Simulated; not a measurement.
## Cost against accuracy in the optics of PbO2 (model structure)

Settings are changed, step by step, from a base run on PbO2 (model structure). The cell was made here by substitution or stacking, whether or not such a phase is known.

Program: an electronic-structure code. Level of theory: DFT, PBE, plane-wave PAW, default files, scalar-relativistic, independent-particle optical response without local fields. Results are calculated unless marked as measured.

## Step 1: The structure

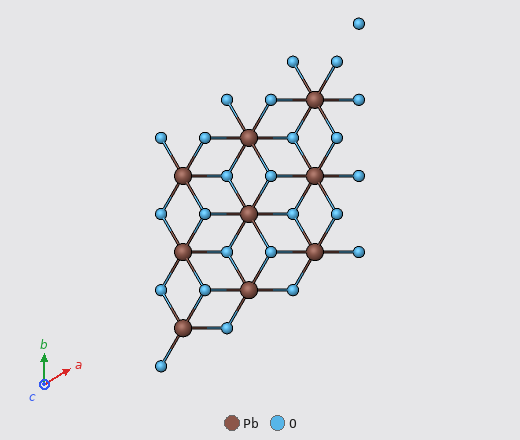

Start, viewed from above; lead brown, oxygen blue. 3×3×1 cells are drawn. Bonds to atoms that aren't drawn are left out. Some periodic images of atoms are drawn too.

The cell holds 3 atoms: 1 Pb and 2 O. Its edges and angles: a = 3.309 Å, b = 3.309 Å, c = 27.956 Å, α = 90.0°, β = 90.0°, γ = 60.0°. All Sn replaced by Pb in a single layer of SnO2. Vacuum lies along c. The height across the vacuum is the one that the program set for its solve, not the one typed.

## Step 2: Relaxation

Spectra hang on bond lengths, so the cell is first brought to its minimum.

This step: DFT, PBE, plane-wave PAW, default files, scalar-relativistic, relaxation.

The input, input.yaml:

```yaml
crystal:
  lattice:
    - [3.30937203, 0.0, 0.0]
    - [1.65468602, 2.86600025, 0.0]
    - [0.0, 0.0, 18.03074667]
  atoms:
    - { symbol: Pb, position: [0.33333333, 0.33333333, 0.5] }
    - { symbol: O, position: [0.0, 0.0, 0.44237743] }
    - { symbol: O, position: [0.66666667, 0.66666667, 0.55762257] }
  periodic: [true, true, false]
kpoints:
  mp_grid: { grid: [9, 9, 1] }
scf:
  occupations: { method: fermi_dirac, width: 0.05 }
hamiltonian:
  xc: pbe
  pseudopotentials: { kind: paw }
output:
  forces: true
  stress: true
relax:
  f_tol: 0.02
  max_steps: 50
  cell: {}
```

Command:

```sh
> dft run input.yaml --threads 4 --pin off --max-ram 8192MiB --backend cpu --events-out ev --progress --plain --runs-dir out
```

Numbers of over 12 decimals in the logs are rounded to 6 here.

Output:

```text
[...]
F+E_penalty+E_count = -13038.43638693 eV   max|allowed force component| = 4.333e-4 eV/Å   (the final SCF, on the basis selected at the relaxed cell)
  cell:  # Å, volume = 282.0617 Å³
    - [3.413264, -2.9773757958471755e-9, 0]
    - [1.706632, 2.955973, 0]
    - [0, 0, 27.955912]
  atoms:
    - { symbol: Pb, position: [0.333333, 0.333333, 0.322485] }
    - { symbol: O, position: [0, 0, 0.284500] }
    - { symbol: O, position: [0.666667, 0.666667, 0.360471] }
[key lines of the parts left out:]
SCF converged after 5 iterations
Free energy (F): -13038.436387 eV
Fermi energy:    -7.360127 eV
P = ½ c Tr σ = 0.0257 N/m
```

Wall time 8.5 s (4 threads of Intel Xeon Platinum 8488C (Sapphire Rapids), shared host); peak memory 0.6 GiB.

With the open boundary the program solves in a cell lengthened to 28.0 Å along the normal; volumes below are of that cell.

Relaxation path:

| step | energy less that of the first step (eV) | largest force component (eV/Å) | volume (Å³) |
| --- | --- | --- | --- |
| 1 | 0.0000 | 0.8318 | 265.15 |
| 2 | -0.1234 | 0.0344 | 279.37 |
| 3 | -0.1233 | 0.0231 | 281.22 |
| 4 | -0.1234 | 0.0027 | 281.12 |
| 5* | -0.1357 | 0.0016 | 281.12 |
| 6 | -0.1354 | 0.0004 | 282.06 |
| 7* | -0.1359 | 0.0004 | 282.06 |

Relaxation steps marked * repeat the geometry before them on a plane-wave basis chosen anew for their cell, so energy and pressure can jump there.

The run keeps the 12 symmetry operations that it works with, so distortions that break them were not tested.

| cell as run | before | after | change |
| --- | --- | --- | --- |
| a (Å) | 3.309 | 3.413 | +3.1 % |
| b (Å) | 3.309 | 3.413 | +3.1 % |

The atoms that moved most (Å, along periodic axes as changes of fractional coordinates times the final cell, across vacuum about the mean position):

| atom | dx | dy | dz | length |
| --- | --- | --- | --- | --- |
| O3 | 0.000 | 0.000 | 0.023 | 0.023 |
| O2 | 0.000 | 0.000 | -0.023 | 0.023 |

The relaxed structure:

```xyz
3
Lattice="3.4133 0.0000 0.0000 1.7066 2.9560 0.0000 0.0000 0.0000 27.9559" Properties=species:S:1:pos:R:3
Pb    1.7066    0.9853    9.0154
O     0.0000    0.0000    7.9534
O     3.4133    1.9706   10.0773
```

The relaxation ends with a largest force component of 4.3e-4 eV/Å.

## Step 3: Spectrum

With the density converged, the vertical transitions are summed over the zone.

This step: DFT, PBE, plane-wave PAW, default files, scalar-relativistic, independent-particle optical response without local fields.

The input, input.yaml:

```yaml
crystal:
  lattice:
    - [3.4132639558, -3.0e-09, 0.0]
    - [1.7066319805, 2.9559732941, 0.0]
    - [0.0, 0.0, 17.12]
  atoms:
    - { symbol: Pb, position: [0.3333333333, 0.3333333333, 0.5] }
    - { symbol: O, position: [0.0, 0.0, 0.4379714786] }
    - { symbol: O, position: [0.6666666667, 0.6666666667, 0.5620285214] }
kpoints:
  mp_grid: { grid: [9, 9, 1] }
scf:
  occupations: { method: fixed }
hamiltonian:
  xc: pbe
  pseudopotentials: { kind: paw }
output:
  optics:
    e_range: [0, 10]
    de: 0.05
    sigma: 0.1
    nscf_kmesh: { grid: [18, 18, 1] }
    bands: { spectra_wanted_up_to: 10 }
```

Output:

```text
[...]
Crystal: 3 atoms, lattice volume = 172.733 Å³
Basis set: ecut = 420 eV, 3381 PW (Γ)
Bands: 17, of which v1, the nominal top of the filled ones, is band 13 counted from 1 (12 counted from 0)
[...]
k-points: 12 of 81
[...]
SCF 1 converged in 9 iterations: F = -13038.436450 eV  dr2 = 1.36e-12
[...]
SCF converged after 9 iterations
Free energy (F): -13038.436450 eV
[...]
Fermi energy:    -4.210706 eV
[...]
(head of the table of spectra)
# eps_inf(xx yy zz) = 2.603700 2.603700 2.090568
# eps_inf_bands = all
# eps_inf_summed_bands(xx yy zz) = 2.495630 2.495630 1.973104
# eps_inf_completed(xx yy zz) = 2.603700 2.603700 2.090568
# k_sum = mesh_cells
# eps2_relative_error = 0.0011
# eps_inf_relative_error = 0.0041
# f_sum_n_eff(xx yy zz) = 9.300614 9.300614 8.586458 of n_electrons = 26.000000
# f_sum_n_eff_momentum_only(xx yy zz) = 8.296085 8.296085 7.400180
# n_bands = 27
# n_bands_set_by = photon_energy
# valid_up_to_ev = 14.550407
# evaluated_top_ev = 36.050000
# all_electron_strengths = true
# band_completion = completed
# lanczos_steps = 11
# wanted_up_to_ev = 10.000000
# change_inside_cells = 0.0012 (estimated)
```

It took 8.6 s on 4 threads; peak memory 0.79 GiB; 32 s of CPU time.

This step gave:

```
static polarisability along x                         : 2.185 Å
onset (0.5 % absorbance, or the direct gap if higher) : 2.132 eV
strongest absorbance peak                             : 6.833 eV
peak absorbance                                       : 20.78 %
least direct gap on the mesh                          : 1.626 eV
bands summed                                          : 27
spectra valid up to                                   : 14.55 eV
program's estimate of the k-sum error in Im epsilon   : 0.11 %
electrons in the f-sum                                : 9.301
```

The absorbance of the free sheet, E ∥ x or y has structure finer than the step of the table below, so its rows give means over 0.5 eV, whole bins alone (the curve runs from 0 to 10 eV). Peaks (eV: height): 5.75: 13.3, 6.85: 20.7.

Table of absorbance of the free sheet, E ∥ x or y by photon energy; means over each step:

| photon energy (eV) | absorbance of the free sheet, E ∥ x or y (%) |
| --- | --- |
| 1.0 | 0 |
| 1.5 | 0.0332 |
| 2.0 | 0.388 |
| 2.5 | 2.85 |
| 3.0 | 4.13 |
| 3.5 | 3.89 |
| 4.0 | 3.61 |
| 4.5 | 4.16 |
| 5.0 | 4.42 |
| 5.5 | 8.41 |
| 6.0 | 10.4 |
| 6.5 | 11.0 |
| 7.0 | 14.1 |
| 7.5 | 5.01 |
| 8.0 | 3.21 |
| 8.5 | 3.22 |
| 9.0 | 3.04 |
| 9.5 | 2.53 |

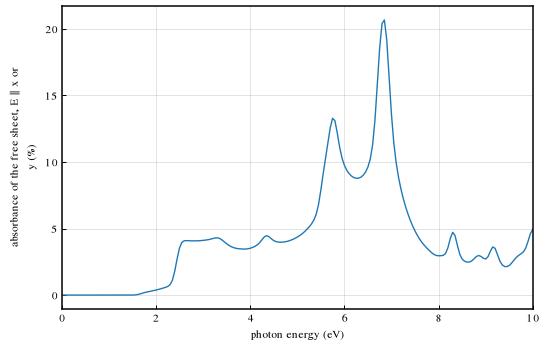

Absorbance of the free sheet, E ∥ x or y against photon energy.

## Step 4: Spin-orbit coupling

Spin-orbit coupling splits p, d and f bands, most on heavy atoms, and doubles the states to solve for.

This step: DFT, PBE, plane-wave PAW, default files, with spin-orbit coupling, independent-particle optical response without local fields.

Edit input.yaml of step 3 so:

```diff
@@ -15,3 +15,6 @@
   xc: pbe
-  pseudopotentials: { kind: paw }
+  pseudopotentials: { kind: paw_fr }
+magnetization:
+  noncollinear: true
+  spin_orbit: true
 output:
```

Output:

```text
[...]
Crystal: 3 atoms, lattice volume = 172.733 Å³
Basis set: ecut = 420 eV, 3381 PW (Γ)
Bands: 34, of which v1, the nominal top of the filled ones, is band 26 counted from 1 (25 counted from 0)
[...]
k-points: 12 of 81
[...]
SCF 1 converged in 10 iterations: F = -13076.903448 eV  dr2 = 7.86e-12
[...]
SCF converged after 10 iterations
Magnetization: |M| = 0.0000 μB,  M = (+0.0000, +0.0000, +0.0000) μB
[...]
Free energy (F): -13076.903448 eV
[...]
Fermi energy:    -4.221376 eV
[...]
(head of the table of spectra)
# eps_inf(xx yy zz) = 2.605841 2.605841 2.089159
# eps_inf_bands = all
# eps_inf_summed_bands(xx yy zz) = 2.492366 2.492366 1.965035
# eps_inf_completed(xx yy zz) = 2.605841 2.605841 2.089159
# k_sum = mesh_cells
# eps2_relative_error = 0.0010
# eps_inf_relative_error = 0.0040
# f_sum_n_eff(xx yy zz) = 9.045511 9.045511 8.285205 of n_electrons = 26.000000
# f_sum_n_eff_momentum_only(xx yy zz) = 8.140262 8.140262 7.172789
# n_bands = 52
# n_bands_set_by = photon_energy
# valid_up_to_ev = 13.826114
# evaluated_top_ev = 35.550000
# all_electron_strengths = true
# band_completion = completed
# lanczos_steps = 12
# wanted_up_to_ev = 10.000000
# change_inside_cells = 0.0013 (estimated)
```

Elapsed: 56 s, on 4 threads; peak memory 1.4 GiB; 3.7 min of CPU time.

Read-outs, printed or worked out from the files:

| Property | Result |
| --- | --- |
| static polarisability along x | 2.188 Å |
| onset (0.5 % absorbance, or the direct gap if higher) | 2.137 eV |
| strongest absorbance peak | 6.596 eV |
| peak absorbance | 20.01 % |
| least direct gap on the mesh | 1.589 eV |
| bands summed | 52 |
| spectra valid up to | 13.83 eV |
| program's estimate of the k-sum error in Im epsilon | 0.1 % |
| electrons in the f-sum | 9.046 |

The absorbance of the free sheet has structure finer than the step of the table below, so its rows give means over 1 eV, whole bins alone (the curve runs from 0 to 10 eV). Peaks (eV: height): base run 5.8: 13.3, 6.8: 20.7; spin-orbit coupling 5.8: 13.2, 6.6: 20.0, 9.8: 6.24.

The runs together. Absorbance of the free sheet against photon energy; means over each step:

| photon energy (eV) | base run (%) | spin-orbit coupling (%) |
| --- | --- | --- |
| 1 | 6.9e-5 | 9.5e-5 |
| 2 | 0.634 | 0.606 |
| 3 | 4.11 | 3.97 |
| 4 | 3.79 | 3.79 |
| 5 | 4.72 | 5.25 |
| 6 | 10.1 | 11.3 |
| 7 | 11.8 | 11.1 |
| 8 | 3.60 | 2.79 |
| 9 | 2.75 | 3.14 |

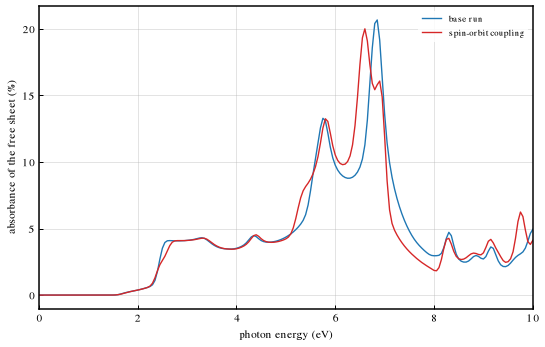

Absorbance of the free sheet, plotted against photon energy.

The static polarisability hardly moves (2.185 to 2.188 Å), the least direct gap goes from 1.63 to 1.59 eV, the onset goes from 2.13 to 2.14 eV and the strongest peak goes from 6.83 to 6.60 eV, at 6.6 times the base run's time.

## Step 5: Uniaxial strain, x +2.0 %

Deforming the cell changes overlaps and with them gaps and oscillator strengths.

This step: DFT, PBE, plane-wave PAW, default files, scalar-relativistic, independent-particle optical response without local fields.

The input, input.yaml:

```yaml
crystal:
  lattice:
    - [3.481529235, -3.0e-09, 0.0]
    - [1.7407646201, 2.9559732941, 0.0]
    - [0.0, 0.0, 17.12]
  atoms:
    - { symbol: Pb, position: [0.3333333333, 0.3333333333, 0.5] }
    - { symbol: O, position: [0.0, 0.0, 0.4379714786] }
    - { symbol: O, position: [0.6666666667, 0.6666666667, 0.5620285214] }
kpoints:
  mp_grid: { grid: [9, 9, 1] }
scf:
  occupations: { method: fixed }
hamiltonian:
  xc: pbe
  pseudopotentials: { kind: paw }
output:
  optics:
    e_range: [0, 10]
    de: 0.05
    sigma: 0.1
    nscf_kmesh: { grid: [16, 16, 1] }
    bands: { spectra_wanted_up_to: 10 }
```

Output:

```text
[...]
Crystal: 3 atoms, lattice volume = 176.187 Å³
Basis set: ecut = 420 eV, 3433 PW (Γ)
Bands: 17, of which v1, the nominal top of the filled ones, is band 13 counted from 1 (12 counted from 0)
[...]
k-points: 25 of 81
[...]
SCF 1 converged in 9 iterations: F = -13038.424186 eV  dr2 = 5.79e-13
[...]
SCF converged after 9 iterations
Free energy (F): -13038.424186 eV
[...]
Fermi energy:    -4.241026 eV
[...]
(head of the table of spectra)
# eps_inf(xx yy zz) = 2.675908 2.688157 2.128958
# eps_inf_bands = all
# eps_inf_summed_bands(xx yy zz) = 2.568849 2.580800 2.012254
# eps_inf_completed(xx yy zz) = 2.675908 2.688157 2.128958
# k_sum = mesh_cells
# eps2_relative_error = 0.0014
# eps_inf_relative_error = 0.0042
# f_sum_n_eff(xx yy zz) = 9.234411 9.225988 8.516820 of n_electrons = 26.000000
# f_sum_n_eff_momentum_only(xx yy zz) = 8.260225 8.279608 7.357108
# n_bands = 27
# n_bands_set_by = photon_energy
# valid_up_to_ev = 14.389995
# evaluated_top_ev = 35.850000
# all_electron_strengths = true
# band_completion = completed
# lanczos_steps = 11
# wanted_up_to_ev = 10.000000
# change_inside_cells = 0.0015 (estimated)
```

Run time: 15 s. Hardware: 4 threads; peak memory 0.99 GiB.

Read-outs, printed or worked out from the files:

* static polarisability along x: 2.283 Å
* onset (0.5 % absorbance, or the direct gap if higher): 1.962 eV
* strongest absorbance peak: 6.761 eV
* peak absorbance: 17.52 %
* least direct gap on the mesh: 1.532 eV
* bands summed: 27
* spectra valid up to: 14.39 eV
* program's estimate of the k-sum error in Im epsilon: 0.14 %
* electrons in the f-sum: 9.234

The atoms keep their fractional positions in the strained cell; they aren't relaxed.

The static polarisability goes from 2.18 to 2.28 Å, the least direct gap goes from 1.63 to 1.53 eV, the onset goes from 2.13 to 1.96 eV and the strongest peak goes from 6.83 to 6.76 eV, at 1.7 times the base run's time.

## Step 6: One more variant

In this try the input is made faulty on purpose, to show what that does.

Edit input.yaml of step 5 so:

```diff
@@ -2,4 +2,4 @@
   lattice:
-    - [3.481529235, -3.0e-09, 0.0]
-    - [1.7407646201, 2.9559732941, 0.0]
+    - [3.4132639558, -3.0e-09, 0.0]
+    - [1.7066319805, 2.9559732941, 0.0]
     - [0.0, 0.0, 17.12]
@@ -13,2 +13,4 @@
   occupations: { method: fixed }
+  max_iter: 3
+  convergence: { accept_max_iter: true }
 hamiltonian:
@@ -21,3 +23,3 @@
     sigma: 0.1
-    nscf_kmesh: { grid: [16, 16, 1] }
+    nscf_kmesh: { grid: [18, 18, 1] }
     bands: { spectra_wanted_up_to: 10 }
```

Output:

```text
Warning: scf.convergence.dr2_threshold = 1e-7 eV is looser than 1e-11 eV, the default for `output.optics` on PAW and all-electron files, and scf.convergence.accept_max_iter lets an SCF close with it unmet: empty levels that such a close leaves unsettled move lines of the spectra; remove scf.convergence.accept_max_iter, and set scf.convergence.dr2_threshold to the tightest value that every SCF of the run reaches
settings of this run that can trade accuracy for cost: scf.convergence.accept_max_iter: true. Do not mix this run's numbers with those of runs without the same settings; the input reference describes each key
Engine: dft, x86_64-unknown-linux-gnu
Pseudopotentials: kind: paw
Pseudopotential: Pb, paw, valence charge 14, recommended cutoff 420 eV (normal), Pb.paw
Pseudopotential: O, paw, valence charge 6, recommended cutoff 420 eV (normal), O.paw
Functional definition: PBE
  parameter kappa = 0.804
  parameter beta = 0.066725
  exchange = pbe_x(kappa = kappa, mu = beta*pi^2/3)
  correlation = pbe_c(beta = beta)
Crystal: 3 atoms, lattice volume = 172.733 Å³
Basis set: ecut = 420 eV, 3381 PW (Γ)
Bands: 17, of which v1, the nominal top of the filled ones, is band 13 counted from 1 (12 counted from 0)
Symmetry: 12 space group operations
Space group: P-3m1 (ITA 164), of the structure as read, at distance tolerance 5.6e-5 Å
k-points: 12 of 81
Non-local potential: Pb, projectors of the file, l = 0: 2, l = 1: 2, l = 2: 2, l = 3: 2
Non-local potential: O, projectors of the file, l = 0: 2, l = 1: 2, l = 2: 1
PAW form: soft (Blöchl's): semilocal exchange-correlation on the pseudo side does not see the compensation charge
PAW one-centre angular grid: Pb, 590 points (default); XC on 64 Gauss nodes
PAW one-centre angular grid: O, 110 points (default); XC on 64 Gauss nodes
Initial density: superposition of atomic densities (neutral atoms: chi_scale 0, normalization atom), corrected by the library's trained network
Initial wavefunctions: pseudopotential atomic-orbital guess
Functional: x = pbe(κ = 0.804, μ = 0.219515), c = pbe(β = 0.066725)
SCF iter   1: F=—  HF=-13038.435552 eV  |F-HF|=—  |Δ(HF+E_count)|=         —  Δρ=1.62e-3  dr2=3.64e-3  ethr=1.77e-3  ⟨swp⟩=9.3  Hψ=2993  notcnv=0
preconditioner: auto → none  [insulator: Δε(μ)=1.278 eV  Ē_g=16.239 eV  n_scr=10 (ndim 8)  ℏωp=14.4 eV  f_vac=0.717  ε∞_Penn≈1.8]
SCF iter   2: F=—  HF=-13038.436119 eV  |F-HF|=—  |Δ(HF+E_count)|=   5.67e-4  Δρ=9.88e-4  dr2=9.24e-4  ethr=1.40e-5  ⟨swp⟩=5.4  Hψ=1404  notcnv=0
SCF iter   3: F=-13038.436387 eV  HF=-13038.436229 eV  |F-HF|=1.58e-4  |Δ(HF+E_count)|=   1.09e-4  Δρ=4.22e-4  dr2=1.79e-4  ethr=3.55e-6  ⟨swp⟩=4.3  Hψ=1178  notcnv=0
stopped at the declared iteration budget: scf.max_iter = 3 spent with dr2 = 1.8e-4 eV against the standard gate 1.0e-7 eV (scf.convergence.accept_max_iter; the run is reported unconverged — every observable carries the unconverged density's error)
SCF 1 stopped at its iteration budget after 3 iterations (unconverged): F = -13038.436387 eV  dr2 = 1.79e-4
  greatest PAW one-centre occupation: 0.987 electrons in one spin orbital (limit 2), on the Pb atom at site 0 (counted from 0), in its partial waves of l = 2
NSCF: frozen V_eff on 37 k-points
NSCF: frozen V_eff on 1 k-points
[...]
output.optics: what the bands over the 27 summed would add to eps1, eps2 and the energy-loss function is held between a lower and an upper bound (11 Lanczos steps). eps1, eps2 and their loss function (loss_summed_bands) are given on every row as the summed bands alone make them. Along an axis, on a row where the two bounds hold the loss function to about 1 % of the greater of itself and 0.5 % of |1/eps|, its cell (loss_completed) is given, with the completed eps1 and eps2 that it is formed of (a cell that is left empty reads nan in the table and null in the record). The two bounds hold it so along every axis on all 201 rows up to 10.000 eV. [rest of the remark cut]
SCF stopped at the declared iteration budget after 3 iterations (unconverged)
Free energy (F): -13038.436387 eV
Harris-Foulkes:  -13038.436229 eV  (|F-HF|=1.58e-4)
Internal energy: -13038.436387 eV  (E = F + TS)
E sigma→0 (E₀):  -13038.436387 eV
Fermi energy:    -4.217290 eV
--- Per-component energies (eV) ---
  E_band       = -348.754055
  E_kinetic    = 637.265568
  E_local      = -13310.128513  (includes V_loc(G=0)·N_el)
  E_nonlocal   = 451.070978
  E_hartree    = 6305.010682
  E_xc         = -363.152353
  E_vxc        = -314.669661  (∫ρ·V_xc dr)
  E_paw        = -10731.670707  (= ΣΔE_a)
  E_vpaw       = -422.036803  (= ΣTr[D̂ρ^β])
  E_aug_tail   = 0.004708  (compensation charges beyond the density's cutoff)
  E_ewald      = 3973.163250
  E_smearing   = -0.000000  (= −TS)
  E_closure    = 0.000000  (closes the sum)
  Σ components = -13038.436387   (vs F -13038.436387, Δ=0.00e0)
--- Band table (eV; the first three rows and the last of 12) ---
  k-point 0: bands = [... 9 lower, -5.3649, -4.7431, -4.5541, -4.5541, -2.9317, 0.9547, 3.4670, 3.7298]
  k-point 1: bands = [... 9 lower, -5.5396, -4.9252, -4.5413, -4.5274, -2.5219, 1.3489, 3.5968, 3.9501]
  k-point 2: bands = [... 9 lower, -5.9580, -5.1530, -4.4690, -4.4621, -1.7426, 2.0968, 3.7789, 4.6011]
  k-point 11: bands = [... 9 lower, -7.1224, -6.4124, -4.2988, -4.2988, -0.4466, 4.6347, 4.9655, 4.9655]
settings of this run that can trade accuracy for cost: scf.convergence.accept_max_iter: true. Do not mix this run's numbers with those of runs without the same settings; the input reference describes each key
```

Elapsed: 9.1 s, on 4 threads; peak memory 0.78 GiB.

No converged result was reached; the numbers in the log don't describe the system.

The fault put into the input: a ground state stopped after two or three iterations (scf.convergence = {"accept_max_iter": true}).

The base run's input doesn't have this fault.

[end of part 1 of 2]

[Logs are printed without paths, hosts, clocks, repeated set-up lines and the standing remarks that a program may print on its own settings, such as how far it seeks lower states.]

[Hosts, paths, dates, database ids (printed as entryN), source tags and the programs' standing remarks are cut or masked in the printed files.]
